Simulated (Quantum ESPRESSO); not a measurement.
# Simulated XPS, UPS and emission spectra of RbBr, part 12 of 16

What would valence photoemission of RbBr look like, and what sets its shape?

Quantum ESPRESSO 7.5; DFT, PBE, plane waves, ultrasoft GBRV pseudopotentials, scalar-relativistic (the session's first sound run).

So far. Step 6 (With spin–orbit coupling: self-consistent run): The run ends at a pressure of 1.00 GPa. Step 10 (With PBEsol: self-consistent run): At this level the gap is 4.21 eV on the k-mesh of the self-consistent run, which can miss the band edges.

The database entry behind the starting cell differs from later determinations by our own check (about 0.5 % short), so it need not match the best structure at ambient conditions.

## 13. With PBEsol: bands

Level of this step: DFT, PBEsol, plane waves, ultrasoft GBRV pseudopotentials, scalar-relativistic (Quantum ESPRESSO).

The bands are solved at chosen points on the fixed potential.

The input, bands.in:

```
&control
  calculation = 'bands'
  prefix = 'pes'
  outdir = './tmp'
  pseudo_dir = './pp'
  verbosity = 'high'
/
&system
  ibrav = 0
  nat = 2
  ntyp = 2
  ecutwfc = 40.0
  ecutrho = 200.0
  occupations = 'smearing'
  nbnd = 16
  smearing = 'fd'
  degauss = 0.00147
/
&electrons
  conv_thr = 1.2e-08
  mixing_beta = 0.5
  electron_maxstep = 120
  diago_full_acc = .true.
/
ATOMIC_SPECIES
Rb 85.4678 rb_pbesol_v1.uspp.F.UPF
Br 79.9040 br_pbesol_v1.4.uspp.F.UPF
CELL_PARAMETERS angstrom
 0.000000000 3.427000000 3.427000000
 3.427000000 0.000000000 3.427000000
 3.427000000 3.427000000 0.000000000
ATOMIC_POSITIONS crystal
Rb 0.000000000 0.000000000 0.000000000
Br 0.500000000 0.500000000 0.500000000
K_POINTS crystal
92
 0.00000000 0.00000000 0.00000000 1
 0.03333333 0.00000000 0.03333333 1
 0.06666667 0.00000000 0.06666667 1
 0.10000000 0.00000000 0.10000000 1
 0.13333333 0.00000000 0.13333333 1
 0.16666667 0.00000000 0.16666667 1
 ! [... 84 more points ...]
 0.50000000 0.01666667 0.51666667 1
 0.50000000 0.00000000 0.50000000 1
```

Started as:

```bash
> OMP_NUM_THREADS=1 mpirun -n 4 pw.x -nk 4 -in bands.in > bands.out
```

Output:

```text
[banner, memory and clock lines left out]
Program PWSCF v.7.5 starts

          URL

     Atomic positions and unit cell read from directory:
     ./tmp/pes.save/

     Message from routine setup:
     using ibrav=0 with symmetry is DISCOURAGED, use correct ibrav instead

     G-vector sticks info

     bravais-lattice index     =            0
     lattice parameter (alat)  =       9.1586  a.u.
     unit-cell volume          =     543.2114 (a.u.)^3
     number of atoms/cell      =            2
     number of atomic types    =            2
     number of electrons       =        16.00
     number of Kohn-Sham states=           16
     kinetic-energy cutoff     =      40.0000  Ry
     charge density cutoff     =     200.0000  Ry
     Exchange-correlation= SLA  PW   PSX  PSC
                           (   1   4  10   8   0   0   0)

     celldm(1)=   9.158576  celldm(2)=   0.000000  celldm(3)=   0.000000
     celldm(4)=   0.000000  celldm(5)=   0.000000  celldm(6)=   0.000000

     crystal axes: (cart. coord. in units of alat)
               a(1) = (   0.000000   0.707107   0.707107 )
               a(2) = (   0.707107   0.000000   0.707107 )
               a(3) = (   0.707107   0.707107   0.000000 )

     reciprocal axes: (cart. coord. in units 2 pi/alat)
               b(1) = ( -0.707107  0.707107  0.707107 )
               b(2) = (  0.707107 -0.707107  0.707107 )
               b(3) = (  0.707107  0.707107 -0.707107 )

     PseudoPot. # 1 for Rb read from file:
     ./pp/rb_pbesol_v1.uspp.F.UPF
     Pseudo is Ultrasoft + core correction, Zval =  9.0
     Generated by new atomic code, or converted to UPF format
     Using radial grid of  881 points,  6 beta functions with:
                l(1) =   0
                l(2) =   0
                l(3) =   1
                l(4) =   1
                l(5) =   2
                l(6) =   2
     Q(r) pseudized with  8 coefficients,  rinner =    1.900   1.900   1.900
                                                       1.900   1.900

     PseudoPot. # 2 for Br read from file:
     ./pp/br_pbesol_v1.4.uspp.F.UPF
     Pseudo is Ultrasoft + core correction, Zval =  7.0
     Generated by new atomic code, or converted to UPF format
     Using radial grid of  879 points,  6 beta functions with:
                l(1) =   0
                l(2) =   0
                l(3) =   1
                l(4) =   1
                l(5) =   2
                l(6) =   2
     Q(r) pseudized with  8 coefficients,  rinner =    1.200   1.200   1.200
                                                       1.200   1.200

     atomic species   valence    mass     pseudopotential
     Rb                9.00    85.46780     Rb( 1.00)
     Br                7.00    79.90400     Br( 1.00)

     48 Sym. Ops., with inversion, found

                                    s                        frac. trans.

      isym =  1     identity

 cryst.   s( 1) = (     1          0          0      )
                  (     0          1          0      )
                  (     0          0          1      )

 cart.    s( 1) = (  1.0000000 -0.0000000  0.0000000 )
                  ( -0.0000000  1.0000000  0.0000000 )
                  ( -0.0000000  0.0000000  1.0000000 )

      isym =  2     180 deg rotation - cart. axis [0,0,1]

 cryst.   s( 2) = (     0          1         -1      )
                  (     1          0         -1      )
                  (     0          0         -1      )

 cart.    s( 2) = ( -1.0000000  0.0000000  0.0000000 )
                  (  0.0000000 -1.0000000  0.0000000 )
                  (  0.0000000 -0.0000000  1.0000000 )

      isym =  3     180 deg rotation - cart. axis [0,1,0]

 cryst.   s( 3) = (     0         -1          1      )
                  (     0         -1          0      )
                  (     1         -1          0      )

 cart.    s( 3) = ( -1.0000000 -0.0000000 -0.0000000 )
                  (  0.0000000  1.0000000 -0.0000000 )
                  (  0.0000000  0.0000000 -1.0000000 )

      isym =  4     180 deg rotation - cart. axis [1,0,0]

 cryst.   s( 4) = (    -1          0          0      )
                  (    -1          0          1      )
                  (    -1          1          0      )

 cart.    s( 4) = (  1.0000000  0.0000000 -0.0000000 )
                  ( -0.0000000 -1.0000000 -0.0000000 )
                  ( -0.0000000 -0.0000000 -1.0000000 )

      isym =  5     180 deg rotation - cart. axis [1,1,0]

 cryst.   s( 5) = (    -1          0          1      )
[...]
cart.    s( 5) = ( -0.0000000  1.0000000 -0.0000000 )
[...]
isym =  6     180 deg rotation - cart. axis [1,-1,0]

 cryst.   s( 6) = (     0         -1          0      )
[...]
cart.    s( 6) = (  0.0000000 -1.0000000 -0.0000000 )
[...]
isym =  7      90 deg rotation - cart. axis [0,0,-1]

 cryst.   s( 7) = (     0          1          0      )
[...]
cart.    s( 7) = (  0.0000000  1.0000000  0.0000000 )
[...]
isym =  8      90 deg rotation - cart. axis [0,0,1]

 cryst.   s( 8) = (     1          0         -1      )
[...]
cart.    s( 8) = ( -0.0000000 -1.0000000  0.0000000 )
[...]
isym =  9     180 deg rotation - cart. axis [1,0,1]

 cryst.   s( 9) = (    -1          1          0      )
[...]
cart.    s( 9) = (  0.0000000  0.0000000  1.0000000 )
[...]
isym = 10     180 deg rotation - cart. axis [-1,0,1]

 cryst.   s(10) = (     0          0         -1      )
[...]
cart.    s(10) = ( -0.0000000  0.0000000 -1.0000000 )
[...]
isym = 11      90 deg rotation - cart. axis [0,1,0]

 cryst.   s(11) = (     0          0          1      )
[...]
cart.    s(11) = ( -0.0000000 -0.0000000  1.0000000 )
[...]
isym = 12      90 deg rotation - cart. axis [0,-1,0]

 cryst.   s(12) = (     1         -1          0      )
[...]
cart.    s(12) = (  0.0000000 -0.0000000 -1.0000000 )
[...]
isym = 13     180 deg rotation - cart. axis [0,1,1]

 cryst.   s(13) = (     1          0          0      )
[...]
cart.    s(13) = ( -1.0000000  0.0000000 -0.0000000 )
[...]
isym = 14     180 deg rotation - cart. axis [0,1,-1]

 cryst.   s(14) = (    -1          0          0      )
[...]
cart.    s(14) = ( -1.0000000 -0.0000000  0.0000000 )
[...]
isym = 15      90 deg rotation - cart. axis [-1,0,0]

 cryst.   s(15) = (     0         -1          1      )
[...]
Dense  grid:    25893 G-vectors     FFT dimensions: (  45,  45,  45)

     Smooth grid:    18499 G-vectors     FFT dimensions: (  40,  40,  40)

     Dynamical RAM for                 wfc:       0.57 MB

     Dynamical RAM for     wfc (w. buffer):       0.57 MB

     Dynamical RAM for           str. fact:       0.79 MB

     Dynamical RAM for           local pot:       0.00 MB

     Dynamical RAM for          nlocal pot:       1.27 MB

     Dynamical RAM for                qrad:       2.27 MB

     Dynamical RAM for          rho,v,vnew:       3.27 MB

     Dynamical RAM for           G-vectors:       1.62 MB

     Dynamical RAM for          h,s,v(r/c):       0.05 MB

     Dynamical RAM for          <psi|beta>:       0.01 MB

     Dynamical RAM for                 psi:       1.13 MB

     Dynamical RAM for                hpsi:       1.13 MB

     Dynamical RAM for                spsi:       1.13 MB

     Dynamical RAM for      wfcinit/wfcrot:       1.14 MB

     Dynamical RAM for           addusdens:      18.77 MB

     The potential is recalculated from file :
     ./tmp/pes.save/charge-density

     negative rho (up, down):  6.936E-02 0.000E+00
     Starting wfcs are   14 randomized atomic wfcs +    2 random wfcs

     Band Structure Calculation
     Davidson diagonalization with overlap

     Computing kpt #:     1  of    23 on this pool

     Computing kpt #:     2  of    23 on this pool

     Computing kpt #:     3  of    23 on this pool

     Computing kpt #:     4  of    23 on this pool

     Computing kpt #:     5  of    23 on this pool

     Computing kpt #:     6  of    23 on this pool

     Computing kpt #:     7  of    23 on this pool

     Computing kpt #:     8  of    23 on this pool

     Computing kpt #:     9  of    23 on this pool

     Computing kpt #:    10  of    23 on this pool

     Computing kpt #:    11  of    23 on this pool

     Computing kpt #:    12  of    23 on this pool

     Computing kpt #:    13  of    23 on this pool

     Computing kpt #:    14  of    23 on this pool

     Computing kpt #:    15  of    23 on this pool

     Computing kpt #:    16  of    23 on this pool

     Computing kpt #:    17  of    23 on this pool

     Computing kpt #:    18  of    23 on this pool
     c_bands:  1 eigenvalues not converged

     Computing kpt #:    19  of    23 on this pool

     Computing kpt #:    20  of    23 on this pool

     Computing kpt #:    21  of    23 on this pool

     Computing kpt #:    22  of    23 on this pool

     Computing kpt #:    23  of    23 on this pool

     ethr =  7.50E-11,  avg # of iterations = 69.0

     End of band structure calculation

          k = 0.0000 0.0000 0.0000 (  2277 PWs)   bands (ev):

   -23.1818 -11.0175  -7.2631  -7.2631  -7.2631   1.1781   1.1781   1.1781
     5.3928   8.3880   8.3880   8.3880   9.2800   9.2800  11.9643  17.0453

          k = 0.0000 0.0471-0.0000 (  2301 PWs)   bands (ev):

   -23.1817 -11.0181  -7.2639  -7.2639  -7.2612   1.1520   1.1754   1.1754
     5.4313   8.3532   8.4166   8.4166   9.2889   9.3162  12.0251  16.6971

          k = 0.0000 0.0943-0.0000 (  2305 PWs)   bands (ev):

   -23.1812 -11.0197  -7.2663  -7.2663  -7.2558   1.0796   1.1675   1.1675
     5.5411   8.2560   8.5021   8.5021   9.3156   9.4232  12.2001  16.2600

          k =-0.0000 0.1414 0.0000 (  2317 PWs)   bands (ev):

   -23.1806 -11.0219  -7.2701  -7.2701  -7.2488   0.9759   1.1553   1.1553
     5.7075   8.1131   8.6428   8.6428   9.3594   9.5957  12.4722  15.8204

          k =-0.0000 0.1886 0.0000 (  2313 PWs)   bands (ev):

   -23.1797 -11.0238  -7.2753  -7.2753  -7.2425   0.8591   1.1397   1.1397
     5.9132   7.9432   8.8362   8.8362   9.4196   9.8232  12.8219  15.3572

          k = 0.0000 0.2357-0.0000 (  2309 PWs)   bands (ev):

   -23.1786 -11.0248  -7.2815  -7.2815  -7.2398   0.7463   1.1221   1.1221
     6.1431   7.7617   9.0790   9.0790   9.4948  10.0874  13.2323  14.6915

          k =-0.0000 0.2828 0.0000 (  2297 PWs)   bands (ev):

   -23.1774 -11.0241  -7.2886  -7.2886  -7.2432   0.6509   1.1038   1.1038
     6.3867   7.5802   9.3671   9.3671   9.5833  10.3598  13.6896  14.0366

          k =-0.0000 0.3300 0.0000 (  2297 PWs)   bands (ev):

   -23.1761 -11.0211  -7.2961  -7.2961  -7.2546   0.5813   1.0860   1.0860
     6.6372   7.4063   9.6826   9.6955   9.6955  10.6013  13.4114  14.1820

          k = 0.0000 0.3771-0.0000 (  2305 PWs)   bands (ev):

[...]
k = 0.0000 0.4243-0.0000 (  2313 PWs)   bands (ev):

[...]
k = 0.0000 0.4714-0.0000 (  2313 PWs)   bands (ev):

[...]
k =-0.0000 0.5185 0.0000 (  2321 PWs)   bands (ev):

[...]
k =-0.0000 0.5657 0.0000 (  2313 PWs)   bands (ev):

[...]
k =-0.0000 0.6128 0.0000 (  2313 PWs)   bands (ev):

[...]
k = 0.0000 0.6600-0.0000 (  2313 PWs)   bands (ev):

[...]
k = 0.0000 0.7071 0.0000 (  2298 PWs)   bands (ev):

[...]
k = 0.0118 0.7071 0.0118 (  2322 PWs)   bands (ev):

[...]
k = 0.0236 0.7071 0.0236 (  2318 PWs)   bands (ev):

[...]
k = 0.0354 0.7071 0.0354 (  2314 PWs)   bands (ev):

[...]
k = 0.0471 0.7071 0.0471 (  2310 PWs)   bands (ev):

[...]
k = 0.0589 0.7071 0.0589 (  2310 PWs)   bands (ev):

[...]
k = 0.0707 0.7071 0.0707 (  2314 PWs)   bands (ev):

[...]
k = 0.0825 0.7071 0.0825 (  2320 PWs)   bands (ev):

[...]
k = 0.0943 0.7071 0.0943 (  2316 PWs)   bands (ev):

[...]
k = 0.1061 0.7071 0.1061 (  2312 PWs)   bands (ev):

[...]
k = 0.1179 0.7071 0.1179 (  2320 PWs)   bands (ev):

[...]
k = 0.1296 0.7071 0.1296 (  2324 PWs)   bands (ev):

[...]
k = 0.1414 0.7071 0.1414 (  2324 PWs)   bands (ev):

[...]
k = 0.1532 0.7071 0.1532 (  2324 PWs)   bands (ev):

[...]
k = 0.1650 0.7071 0.1650 (  2327 PWs)   bands (ev):

[...]
k = 0.4596 0.4596-0.0000 (  2315 PWs)   bands (ev):

[...]
k = 0.4243 0.4243-0.0000 (  2315 PWs)   bands (ev):

[...]
k = 0.2121 0.2121-0.0000 (  2315 PWs)   bands (ev):

[...]
k = 0.1061 0.1061-0.0000 (  2319 PWs)   bands (ev):

[...]
k = 0.3536 0.6600 0.0471 (  2318 PWs)   bands (ev):

[...]
k = 0.3536 0.6835 0.0236 (  2316 PWs)   bands (ev):

[...]
k = 0.3536 0.7071 0.0000 (  2328 PWs)   bands (ev):

[...]
k = 0.3300 0.7071 0.0000 (  2320 PWs)   bands (ev):

[...]
k = 0.3064 0.7071 0.0000 (  2316 PWs)   bands (ev):

[...]
k = 0.2828 0.7071 0.0000 (  2314 PWs)   bands (ev):

[...]
k = 0.2593 0.7071 0.0000 (  2314 PWs)   bands (ev):

[...]
k = 0.2357 0.7071-0.0000 (  2318 PWs)   bands (ev):

   -23.1693 -10.9840  -7.4230  -7.3660  -7.2686   0.7522   0.7567   0.9093
     7.3859   8.9445   9.0523  10.0449  11.1196  12.0398  12.4507  13.0520

          k = 0.2121 0.7071-0.0000 (  2320 PWs)   bands (ev):

   -23.1693 -10.9814  -7.4280  -7.3610  -7.2774   0.7412   0.7886   0.9265
     7.2587   8.8346   9.2302  10.1269  10.9651  12.0356  12.3848  13.1935

          k = 0.1886 0.7071-0.0000 (  2316 PWs)   bands (ev):

   -23.1694 -10.9786  -7.4327  -7.3563  -7.2869   0.7314   0.8231   0.9430
     7.1425   8.7253   9.4030  10.2054  10.8280  12.0311  12.3213  13.3032

          k = 0.1650 0.7071 0.0000 (  2320 PWs)   bands (ev):

   -23.1694 -10.9757  -7.4369  -7.3521  -7.2965   0.7228   0.8587   0.9586
     7.0381   8.6193   9.5680  10.2792  10.7086  12.0265  12.2607  13.3642

[... further rows ...]
```

Run time: 8.7 s. Hardware: 4 MPI ranks of AMD EPYC 9B45 (Zen 5), shared host.

This step gave:

| Quantity | Value |
| --- | --- |
| gap on the path | 4.215 eV |
| least direct gap on the path | 4.215 eV |
| valence top on path | 1.00e-4 eV |

The electronic bands at the labelled points (eV, zero at the valence-band maximum; v1 is the highest filled band, c1 the lowest empty one):

| point | v4 | v3 | v2 | v1 | c1 | c2 |
| --- | --- | --- | --- | --- | --- | --- |
| Γ | -8.44 | 0.00 | 0.00 | 0.00 | 4.21 | 7.21 |
| X | -8.52 | -0.48 | -0.16 | -0.16 | 5.51 | 7.02 |
| U | -8.47 | -0.50 | -0.42 | -0.27 | 6.24 | 8.03 |
| jump to K | -8.47 | -0.50 | -0.42 | -0.27 | 6.24 | 8.03 |
| Γ | -8.44 | 0.00 | 0.00 | 0.00 | 4.21 | 7.21 |
| L | -8.40 | -1.01 | -0.36 | -0.36 | 6.67 | 7.62 |
| W | -8.42 | -0.50 | -0.35 | -0.35 | 6.98 | 6.98 |
| X | -8.52 | -0.48 | -0.16 | -0.16 | 5.51 | 7.02 |

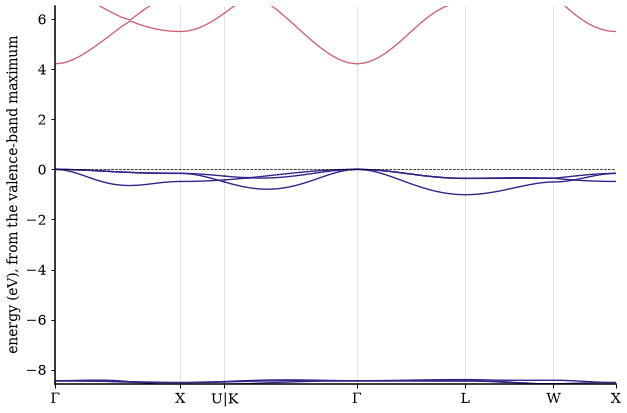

Electronic bands along the path; lines of filled and empty bands in two colours.

Side by side:

| quantity | this run | base run | difference |
| --- | --- | --- | --- |
| gap on the path (eV) | 4.2148 | 4.3651 | -0.150 |
| least direct gap on the path (eV) | 4.2148 | 4.3651 | -0.150 |

One result that differs is the gap on the path, 4.21 eV against 4.37 eV.

At this level the gap is 4.21 eV on the path.

(Part 12 of 16 ends here.)

[Logs are printed without paths, hosts, clocks, repeated set-up lines and the standing remarks that a program may print on its own settings, such as how far it seeks lower states.]

[Hosts, paths, dates, database ids (printed as entryN), source tags and the programs' standing remarks are cut or masked in the printed files.]

[Maps of the electrostatic potential energy from the unnamed code leave out the sawtooth potential of an applied field or a dipole correction, so their vacuum need not be flat; work functions include it.]

[Peak lists hold at most the 14 tallest peaks of each spectrum; further lines can be left out.]
